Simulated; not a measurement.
# ScCo: magnetism under pressure and tension

Aim: scale the cell of ScCo and follow its moments, with and without spin polarisation. The runs shown use LAPW and crystal datasets. Companion runs by PAW are cited. Its runs: free moments (LAPW); volume scaled by 0.76 (LAPW and crystal datasets); volume scaled by 0.94 (LAPW); volume scaled by 1.06 (LAPW); volume scaled by 1.06, no spin polarisation (LAPW); volume scaled by 1.12 (LAPW); volume scaled by 1.12, no spin polarisation (LAPW); volume scaled by 1.2 (LAPW).

Computed with an electronic-structure code (DFT r²SCAN, with the methods named in each step, unless a step's input says otherwise).

1 further run of the same task is left out (it didn't finish).

**1. The system as given**

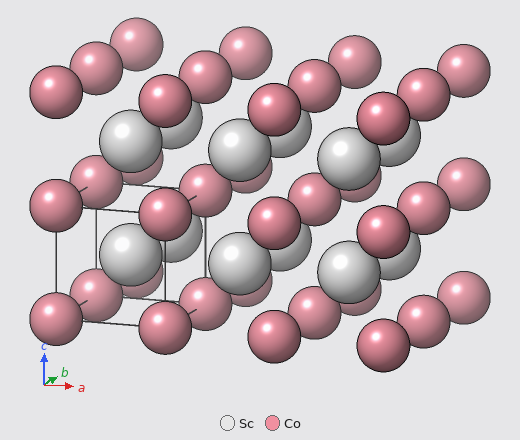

Start, viewed slightly off an axis; scandium white, cobalt pink. 3×2×2 cells are drawn. Atoms on the faces are drawn again on the opposite ones.

Structure file:

```xyz
2
Lattice="3.1450 0.0000 0.0000 0.0000 3.1450 0.0000 0.0000 0.0000 3.1450" Properties=species:S:1:pos:R:3 pbc="T T T"
Sc    1.5725    1.5725    1.5725
Co    0.0000    0.0000    0.0000
```

Atoms are numbered in the order of the input: Sc1, Co2.

**2. Free moments, LAPW**

input.yaml reads:

```yaml
crystal:
  lattice:
    - [3.145, 0.0, 0.0]
    - [0.0, 3.145, 0.0]
    - [0.0, 0.0, 3.145]
  atoms:
    - { symbol: Sc, position: [0.5, 0.5, 0.5] }
    - { symbol: Co, position: [0.0, 0.0, 0.0], spin: 2.0 }
magnetization:
  spin_polarized: true
kpoints:
  mp_grid: { grid: [9, 9, 9] }
scf:
  occupations: { method: fermi_dirac, width: 0.05 }
hamiltonian:
  xc: r2scan
  pseudopotentials: { kind: all_electron, lapw: { basis_error: 0.001 } }
output:
  forces: true
  stress: true
  eigenvalues: false
  populations: true
```

Launch:

```
dft run input.yaml --threads 1 --pin off --max-ram 3072MiB --backend cpu --events-out ev --progress --plain --runs-dir out
```

Log, shortened:

```text
settings of this run that can trade accuracy for cost: output.eigenvalues: false. Do not mix this run's numbers with those of runs without the same settings; the input reference describes each key
Sc: projections on atomic orbitals take those of the free atom 1s2 2s2 2p6 3s2 3p6 3d1 4s2, of charge +0.00 (hamiltonian.pseudopotentials.projection_atoms)
Co: projections on atomic orbitals take those of the free atom 1s2 2s2 2p6 3s2 3p6 3d7 4s2, of charge +0.00 (hamiltonian.pseudopotentials.projection_atoms)
LAPW: plane waves up to 8.039 Å⁻¹, error target 1.0e-3 eV per atom; small_component_spin mean_spin; Sc in spheres of 1.355 Å, 11 of its electrons in bands, Dirac shells []; Co in spheres of 1.369 Å, 17 of its electrons in bands, Dirac shells []
[...]
Pseudopotentials: kind: all_electron
Pseudopotential: Sc, LAPW, valence charge 11, Koelling and Harmon's equation, gaussian nucleus
Pseudopotential: Co, LAPW, valence charge 17, Koelling and Harmon's equation, gaussian nucleus
Functional definition: r2SCAN
[...]
Crystal: 2 atoms, lattice volume = 31.107 Å³
Basis set: ecut = 246.21395249130344 eV, 257 PW (Γ), exchange–correlation at level 3
Bands: 19, of which v1, the nominal top of the filled ones, is band 14 counted from 1 (13 counted from 0)
Symmetry: 48 space group operations
Space group: Pm-3m (ITA 221), of the structure as read, at distance tolerance 3.1e-5 Å
[...]
SCF iter  14: F=-58725.553156 eV  HF=-58725.553156 eV  |F-HF|=1.68e-8  |Δ(HF+E_count)|=   1.60e-8  Δρ=1.63e-6 (↑1.50e-6 ↓1.63e-6)  dr2=4.69e-9  dr2_τ=1.88e-9  dr2_m=8.28e-11  M=0.212 μB ∫|m|=2.170 μB  ethr=3.70e-12  ⟨swp⟩=3.1  Hψ=4377  notcnv=0
[...]
this state was not tested for a lower state beside it, because the mixer in use, unlike msr1, does not test its closes by its own steps (another_mixer; see scf.mixing.algorithm and scf.lower_state_search)
SCF converged after 14 iterations
Magnetization: 0.2119 μB (14.1060 up, 13.8940 down)
Absolute magnetization: 2.1704 μB (∫|ρ↑−ρ↓|)
Spin contamination: 0.6239 ħ² per cell (⟨S²⟩ above its minimum at these occupations)
Per-site moments (μB) at R_I (Å): [(-0.49426160757536053, 1.3547465080382208), (1.0662396058664356, 1.3689033462782927)]
Free energy (F): -58725.553156 eV
[...]
E sigma→0 (E₀):  -58725.550593 eV
Entropy (-TS):   -0.005127 eV (-2.563 meV/atom)
Fermi energy:    14.002836 eV
[...]
--- Forces (eV/Å), atoms counted from 1 ---
  atom   1  Sc    -0.00000000     0.00000000     0.00000000
  atom   2  Co    -0.00000000     0.00000000     0.00000000
[...]
--- Stress (GPa, compression-positive) ---
       -0.289095      -0.000000       0.000000
       -0.000000      -0.289095       0.000000
        0.000000       0.000000      -0.289095
  P = ⅓ Tr σ = -0.2891 GPa (-2.891 kbar)
--- Löwdin populations: 2 sites ---
  site symbol       q [e]    m [muB]
     0     Sc     20.8314    -0.8313
     1     Co     26.8620     1.2226
  spilling = 0.006387 (of n_electrons = 48.000000)
settings of this run that can trade accuracy for cost: output.eigenvalues: false. Do not mix this run's numbers with those of runs without the same settings; the input reference describes each key
```

It took 57 s on 1 thread of Arm Neoverse V1, shared host; peak memory 0.51 GiB.

Read from it: total moment 0.21 μB; site moments Sc1 -0.49, Co2 1.07 μB; pressure -0.29 GPa.

**3. Volume scaled by 0.76, LAPW**

input.yaml, as its differences from that of step 2:

```diff
@@ -2,5 +2,5 @@
   lattice:
-    - [3.145, 0.0, 0.0]
-    - [0.0, 3.145, 0.0]
-    - [0.0, 0.0, 3.145]
+    - [2.8700657577, 0.0, 0.0]
+    - [0.0, 2.8700657577, 0.0]
+    - [0.0, 0.0, 2.8700657577]
   atoms:
```

Launch:

```
dft run input.yaml --threads 1 --pin off --max-ram 3072MiB --backend cpu --events-out ev --progress --plain --runs-dir out
```

Log, shortened:

```text
settings of this run that can trade accuracy for cost: output.eigenvalues: false. Do not mix this run's numbers with those of runs without the same settings; the input reference describes each key
Sc: projections on atomic orbitals take those of the free atom 1s2 2s2 2p6 3s2 3p6 3d1 4s2, of charge +0.00 (hamiltonian.pseudopotentials.projection_atoms)
Co: projections on atomic orbitals take those of the free atom 1s2 2s2 2p6 3s2 3p6 3d7 4s2, of charge +0.00 (hamiltonian.pseudopotentials.projection_atoms)
LAPW: plane waves up to 8.875 Å⁻¹, error target 1.0e-3 eV per atom; small_component_spin mean_spin; Sc in spheres of 1.227 Å, 17 of its electrons in bands, Dirac shells []; Co in spheres of 1.259 Å, 17 of its electrons in bands, Dirac shells []
[...]
[... 1 set-up line as earlier in the session ...]
Pseudopotential: Sc, LAPW, valence charge 17, Koelling and Harmon's equation, gaussian nucleus
[...]
Per-site moments (μB) at R_I (Å): [(-0.16561350924747664, 1.226721252424169), (0.474367209047168, 1.2588285672382853)]
Free energy (F): -58724.693478 eV
[...]
E sigma→0 (E₀):  -58724.690975 eV
Entropy (-TS):   -0.005006 eV (-2.503 meV/atom)
Fermi energy:    19.584641 eV
[...]
--- Forces (eV/Å), atoms counted from 1 ---
  atom   1  Sc    -0.00000000     0.00000000    -0.00000000
  atom   2  Co    -0.00000000     0.00000000     0.00000000
[...]
--- Stress (GPa, compression-positive) ---
       48.031361       0.000000       0.000000
        0.000000      48.031361       0.000000
        0.000000       0.000000      48.031361
  P = ⅓ Tr σ = 48.0314 GPa (480.314 kbar)
--- Löwdin populations: 2 sites ---
  site symbol       q [e]    m [muB]
     0     Sc     20.9875    -0.3015
     1     Co     26.7896     0.5236
  spilling = 0.004643 (of n_electrons = 48.000000)
settings of this run that can trade accuracy for cost: output.eigenvalues: false. Do not mix this run's numbers with those of runs without the same settings; the input reference describes each key
```

Wall time 55 s (1 thread of Arm Neoverse V1, shared host); peak memory 0.54 GiB.

Result: total moment 0.16 μB; site moments Sc1 -0.17, Co2 0.47 μB; pressure 48.03 GPa.

**4. Volume scaled by 0.76, crystal datasets**

input.yaml, as its differences from that of step 3:

```diff
@@ -16,3 +16,3 @@
   xc: r2scan
-  pseudopotentials: { kind: all_electron, lapw: { basis_error: 0.001 } }
+  pseudopotentials: { kind: all_electron, datasets: crystal }
 output:
@@ -21,2 +21 @@
   eigenvalues: false
-  populations: true
```

Launch:

```
dft run input.yaml --threads 1 --pin off --max-ram 3072MiB --backend cpu --events-out ev --progress --plain --runs-dir out
```

Log, shortened:

```text
settings of this run that can trade accuracy for cost: output.eigenvalues: false. Do not mix this run's numbers with those of runs without the same settings; the input reference describes each key
[...]
band count auto-derived: 21 (N_el = 28.0; filled up to band 14; 19 by the electrons, moments and atoms)
[...]
[... 1 set-up line as earlier in the session ...]
Pseudopotential: Sc, paw, valence charge 11, recommended cutoff 300 eV (normal), Koelling and Harmon's equation, gaussian nucleus
Pseudopotential: Co, paw, valence charge 17, recommended cutoff 300 eV (normal), Koelling and Harmon's equation, gaussian nucleus
[... 1 set-up line as earlier in the session ...]
[...]
a search for the magnetic state begins, with frozen cores and fixed partial waves. It gives no result and prints no iterations
[...]
Past the cutoffs: a stress includes 0.0066 GPa for waves and charges beyond them, in addition to the slope of what the spheres take
In the spheres:  the bands' charges fall short by 1.7e-6 e at most (sound up to 1e-3)
Fermi energy:    19.585715 eV
[...]
  The terms above E_closure are by the made datasets' own strengths, without shells solved beside the bands.
--- Forces (eV/Å), atoms counted from 1 ---
  atom   1  Sc     0.00000000    -0.00000000     0.00000000
  atom   2  Co    -0.00000000    -0.00000000    -0.00000000
[...]
--- Stress (GPa, compression-positive) ---
       47.989958      -0.000000       0.000000
       -0.000000      47.989958       0.000000
        0.000000       0.000000      47.989958
  P = ⅓ Tr σ = 47.9900 GPa (479.900 kbar)
settings of this run that can trade accuracy for cost: output.eigenvalues: false. Do not mix this run's numbers with those of runs without the same settings; the input reference describes each key
```

Wall time 42 s (1 thread of Arm Neoverse V1, shared host); peak memory 0.77 GiB.

Read from it: total moment 0.16 μB; site moments Sc1 -0.14, Co2 0.49 μB; pressure 47.99 GPa.

**5. Volume scaled by 0.94, LAPW**

input.yaml reads:

```yaml
crystal:
  lattice:
    - [3.0807983119, 0.0, 0.0]
    - [0.0, 3.0807983119, 0.0]
    - [0.0, 0.0, 3.0807983119]
  atoms:
    - { symbol: Sc, position: [0.5, 0.5, 0.5] }
    - { symbol: Co, position: [0.0, 0.0, 0.0], spin: 2.0 }
magnetization:
  spin_polarized: true
kpoints:
  mp_grid: { grid: [9, 9, 9] }
scf:
  occupations: { method: fermi_dirac, width: 0.05 }
hamiltonian:
  xc: r2scan
  pseudopotentials: { kind: all_electron, lapw: { basis_error: 0.001 } }
output:
  forces: true
  stress: true
  eigenvalues: false
  populations: true
```

Launch:

```
dft run input.yaml --threads 1 --pin off --max-ram 3072MiB --backend cpu --events-out ev --progress --plain --runs-dir out
```

Log, shortened:

```text
settings of this run that can trade accuracy for cost: output.eigenvalues: false. Do not mix this run's numbers with those of runs without the same settings; the input reference describes each key
Sc: projections on atomic orbitals take those of the free atom 1s2 2s2 2p6 3s2 3p6 3d1 4s2, of charge +0.00 (hamiltonian.pseudopotentials.projection_atoms)
Co: projections on atomic orbitals take those of the free atom 1s2 2s2 2p6 3s2 3p6 3d7 4s2, of charge +0.00 (hamiltonian.pseudopotentials.projection_atoms)
LAPW: plane waves up to 8.225 Å⁻¹, error target 1.0e-3 eV per atom; small_component_spin mean_spin; Sc in spheres of 1.325 Å, 17 of its electrons in bands, Dirac shells []; Co in spheres of 1.343 Å, 17 of its electrons in bands, Dirac shells []
[...]
[... 2 set-up lines as earlier in the session ...]
[...]
Per-site moments (μB) at R_I (Å): [(-0.41725930038613335, 1.3253299528599245), (0.9357585445794232, 1.342719609424653)]
Free energy (F): -58725.518679 eV
[...]
E sigma→0 (E₀):  -58725.515667 eV
Entropy (-TS):   -0.006025 eV (-3.012 meV/atom)
Fermi energy:    15.134956 eV
[...]
--- Forces (eV/Å), atoms counted from 1 ---
  atom   1  Sc    -0.00000000    -0.00000000    -0.00000000
  atom   2  Co    -0.00000000     0.00000000     0.00000000
[...]
--- Stress (GPa, compression-positive) ---
        6.501455      -0.000000       0.000000
       -0.000000       6.501455       0.000000
        0.000000       0.000000       6.501455
  P = ⅓ Tr σ = 6.5015 GPa (65.015 kbar)
--- Löwdin populations: 2 sites ---
  site symbol       q [e]    m [muB]
     0     Sc     20.8624    -0.7156
     1     Co     26.8507     1.0673
  spilling = 0.005978 (of n_electrons = 48.000000)
settings of this run that can trade accuracy for cost: output.eigenvalues: false. Do not mix this run's numbers with those of runs without the same settings; the input reference describes each key
```

It took 64 s on 1 thread of Arm Neoverse V1, shared host; peak memory 0.51 GiB.

Read from it: total moment 0.20 μB; site moments Sc1 -0.42, Co2 0.94 μB; pressure 6.50 GPa.

**6. Volume scaled by 1.06, LAPW**

input.yaml, as its differences from that of step 5:

```diff
@@ -2,5 +2,5 @@
   lattice:
-    - [3.0807983119, 0.0, 0.0]
-    - [0.0, 3.0807983119, 0.0]
-    - [0.0, 0.0, 3.0807983119]
+    - [3.2066823265, 0.0, 0.0]
+    - [0.0, 3.2066823265, 0.0]
+    - [0.0, 0.0, 3.2066823265]
   atoms:
```

Launch:

```
dft run input.yaml --threads 1 --pin off --max-ram 3072MiB --backend cpu --events-out ev --progress --plain --runs-dir out
```

Log, shortened:

```text
settings of this run that can trade accuracy for cost: output.eigenvalues: false. Do not mix this run's numbers with those of runs without the same settings; the input reference describes each key
Sc: projections on atomic orbitals take those of the free atom 1s2 2s2 2p6 3s2 3p6 3d1 4s2, of charge +0.00 (hamiltonian.pseudopotentials.projection_atoms)
Co: projections on atomic orbitals take those of the free atom 1s2 2s2 2p6 3s2 3p6 3d7 4s2, of charge +0.00 (hamiltonian.pseudopotentials.projection_atoms)
LAPW: plane waves up to 7.865 Å⁻¹, error target 1.0e-3 eV per atom; small_component_spin mean_spin; Sc in spheres of 1.383 Å, 11 of its electrons in bands, Dirac shells []; Co in spheres of 1.394 Å, 17 of its electrons in bands, Dirac shells []
[...]
[... 2 set-up lines as earlier in the session ...]
[...]
Per-site moments (μB) at R_I (Å): [(-0.5543470688308982, 1.3828769206181337), (1.186759840505923, 1.3941913946159081)]
Free energy (F): -58725.519257 eV
[...]
E sigma→0 (E₀):  -58725.515194 eV
Entropy (-TS):   -0.008126 eV (-4.063 meV/atom)
Fermi energy:    13.038736 eV
[...]
--- Forces (eV/Å), atoms counted from 1 ---
  atom   1  Sc    -0.00000000     0.00000000     0.00000000
  atom   2  Co     0.00000000     0.00000000     0.00000000
[...]
--- Stress (GPa, compression-positive) ---
       -5.178778      -0.000000       0.000000
       -0.000000      -5.178778       0.000000
        0.000000       0.000000      -5.178778
  P = ⅓ Tr σ = -5.1788 GPa (-51.788 kbar)
--- Löwdin populations: 2 sites ---
  site symbol       q [e]    m [muB]
     0     Sc     20.8115    -0.9142
     1     Co     26.8636     1.3608
  spilling = 0.006768 (of n_electrons = 48.000000)
settings of this run that can trade accuracy for cost: output.eigenvalues: false. Do not mix this run's numbers with those of runs without the same settings; the input reference describes each key
```

Wall time 62 s (1 thread of Arm Neoverse V1, shared host); peak memory 0.51 GiB.

Read from it: total moment 0.25 μB; site moments Sc1 -0.55, Co2 1.19 μB; pressure -5.18 GPa.

**7. Volume scaled by 1.06, no spin polarisation, LAPW**

input.yaml, as its differences from that of step 6:

```diff
@@ -7,5 +7,3 @@
     - { symbol: Sc, position: [0.5, 0.5, 0.5] }
-    - { symbol: Co, position: [0.0, 0.0, 0.0], spin: 2.0 }
-magnetization:
-  spin_polarized: true
+    - { symbol: Co, position: [0.0, 0.0, 0.0] }
 kpoints:
@@ -21,2 +19 @@
   eigenvalues: false
-  populations: true
```

Launch:

```
dft run input.yaml --threads 1 --pin off --max-ram 3072MiB --backend cpu --events-out ev --progress --plain --runs-dir out
```

Log, shortened:

```text
settings of this run that can trade accuracy for cost: output.eigenvalues: false. Do not mix this run's numbers with those of runs without the same settings; the input reference describes each key
LAPW: plane waves up to 7.865 Å⁻¹, error target 1.0e-3 eV per atom; small_component_spin mean_spin; Sc in spheres of 1.383 Å, 11 of its electrons in bands, Dirac shells []; Co in spheres of 1.394 Å, 17 of its electrons in bands, Dirac shells []
[...]
[... 4 set-up lines as earlier in the session ...]
[...]
Crystal: 2 atoms, lattice volume = 32.974 Å³
Basis set: ecut = 235.70156888238145 eV, 257 PW (Γ), exchange–correlation at level 3
[...]
the basis was enlarged: its passes take 1.8 MiB over the memory plan, 1 of 1 planned eigensolver slots
[...]
SCF iter  12: F=-58725.303977 eV  HF=-58725.303977 eV  |F-HF|=1.68e-9  |Δ(HF+E_count)|=   1.37e-8  Δρ=8.80e-7  dr2=1.64e-10  dr2_τ=1.99e-10  ethr=1.33e-10  ⟨swp⟩=3.0  Hψ=2071  notcnv=0
[...]
SCF converged after 12 iterations
Free energy (F): -58725.303977 eV
[...]
E sigma→0 (E₀):  -58725.301515 eV
Entropy (-TS):   -0.004925 eV (-2.462 meV/atom)
Fermi energy:    13.276448 eV
[...]
--- Forces (eV/Å), atoms counted from 1 ---
  atom   1  Sc    -0.00000000     0.00000000     0.00000000
  atom   2  Co     0.00000000    -0.00000000    -0.00000000
[...]
--- Stress (GPa, compression-positive) ---
      -10.751583       0.000000       0.000000
        0.000000     -10.751583       0.000000
        0.000000       0.000000     -10.751583
  P = ⅓ Tr σ = -10.7516 GPa (-107.516 kbar)
settings of this run that can trade accuracy for cost: output.eigenvalues: false. Do not mix this run's numbers with those of runs without the same settings; the input reference describes each key
```

Wall time 12 s (1 thread of Arm Neoverse V1, shared host); peak memory 0.35 GiB.

Result: pressure -10.75 GPa.

**8. Volume scaled by 1.12, LAPW**

input.yaml reads:

```yaml
crystal:
  lattice:
    - [3.2660787901, 0.0, 0.0]
    - [0.0, 3.2660787901, 0.0]
    - [0.0, 0.0, 3.2660787901]
  atoms:
    - { symbol: Sc, position: [0.5, 0.5, 0.5] }
    - { symbol: Co, position: [0.0, 0.0, 0.0], spin: 2.0 }
magnetization:
  spin_polarized: true
kpoints:
  mp_grid: { grid: [9, 9, 9] }
scf:
  occupations: { method: fermi_dirac, width: 0.05 }
hamiltonian:
  xc: r2scan
  pseudopotentials: { kind: all_electron, lapw: { basis_error: 0.001 } }
output:
  forces: true
  stress: true
  eigenvalues: false
  populations: true
```

Launch:

```
dft run input.yaml --threads 1 --pin off --max-ram 3072MiB --backend cpu --events-out ev --progress --plain --runs-dir out
```

Log, shortened:

```text
settings of this run that can trade accuracy for cost: output.eigenvalues: false. Do not mix this run's numbers with those of runs without the same settings; the input reference describes each key
Sc: projections on atomic orbitals take those of the free atom 1s2 2s2 2p6 3s2 3p6 3d1 4s2, of charge +0.00 (hamiltonian.pseudopotentials.projection_atoms)
Co: projections on atomic orbitals take those of the free atom 1s2 2s2 2p6 3s2 3p6 3d7 4s2, of charge +0.00 (hamiltonian.pseudopotentials.projection_atoms)
LAPW: plane waves up to 7.704 Å⁻¹, error target 1.0e-3 eV per atom; small_component_spin mean_spin; Sc in spheres of 1.410 Å, 11 of its electrons in bands, Dirac shells []; Co in spheres of 1.419 Å, 17 of its electrons in bands, Dirac shells []
[...]
[... 2 set-up lines as earlier in the session ...]
[...]
Per-site moments (μB) at R_I (Å): [(-0.5983000839678088, 1.4099251823238668), (1.3401428865779508, 1.4185819785162341)]
Free energy (F): -58725.441364 eV
[...]
E sigma→0 (E₀):  -58725.436010 eV
Entropy (-TS):   -0.010709 eV (-5.355 meV/atom)
Fermi energy:    12.234892 eV
[...]
--- Forces (eV/Å), atoms counted from 1 ---
  atom   1  Sc    -0.00000000    -0.00000000    -0.00000000
  atom   2  Co     0.00000000     0.00000000    -0.00000000
[...]
--- Stress (GPa, compression-positive) ---
       -8.026099      -0.000000       0.000000
       -0.000000      -8.026099       0.000000
        0.000000       0.000000      -8.026099
  P = ⅓ Tr σ = -8.0261 GPa (-80.261 kbar)
--- Löwdin populations: 2 sites ---
  site symbol       q [e]    m [muB]
     0     Sc     20.8039    -0.9627
     1     Co     26.8478     1.5286
  spilling = 0.007256 (of n_electrons = 48.000000)
settings of this run that can trade accuracy for cost: output.eigenvalues: false. Do not mix this run's numbers with those of runs without the same settings; the input reference describes each key
```

It took 63 s on 1 thread of Arm Neoverse V1, shared host; peak memory 0.51 GiB.

In short: total moment 0.34 μB; site moments Sc1 -0.60, Co2 1.34 μB; pressure -8.03 GPa.

[end of part 1 of 2]
